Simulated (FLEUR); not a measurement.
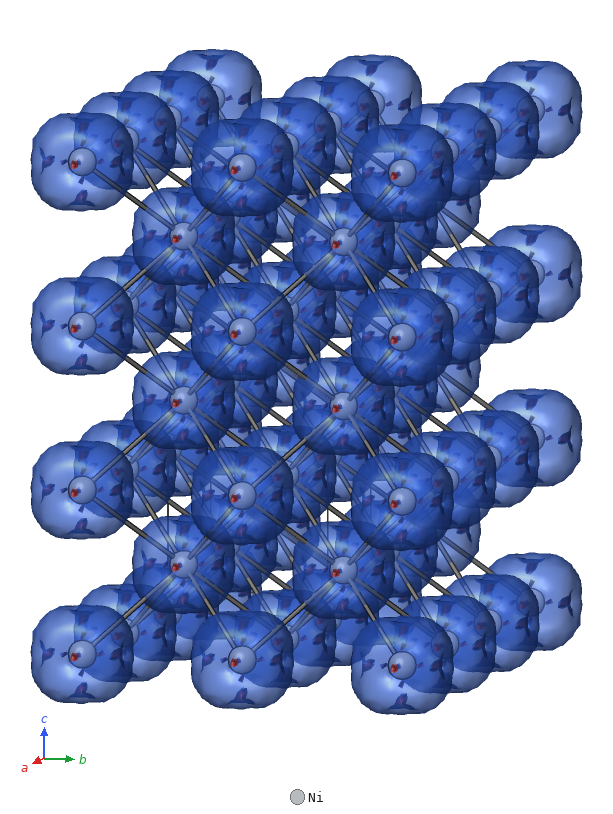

Figure 1: Ni. Isosurfaces of the spin density (up minus down) at +0.015 (blue) and −0.015 e/Å³ (red), seen slightly off an axis. Sticks mark near contacts.

Space group Im-3m; a structure from a database of computed crystals, not necessarily the ambient phase.

Computed with FLEUR Kohn-Sham DFT of a periodic cell, PW91, DFT+U, spin-orbit coupling, all-electron (FLEUR).

The calculation treats all electrons.

Which atoms carry the moments, and with what signs?

Answer. The spin density sits on Ni: +0.7 μB (×2) in one cell of 2 atoms: parallel moments, as they must be, since the calculation's own cell holds one magnetic site. The cell of the calculation (1 atoms) carries 0.6 μB of net spin moment.

Timing: the PW91+U band structure with spin-orbit coupling behind this took 2.3 min of wall time on one thread of Arm Neoverse V1. The host was shared with other jobs, which can slow a run.
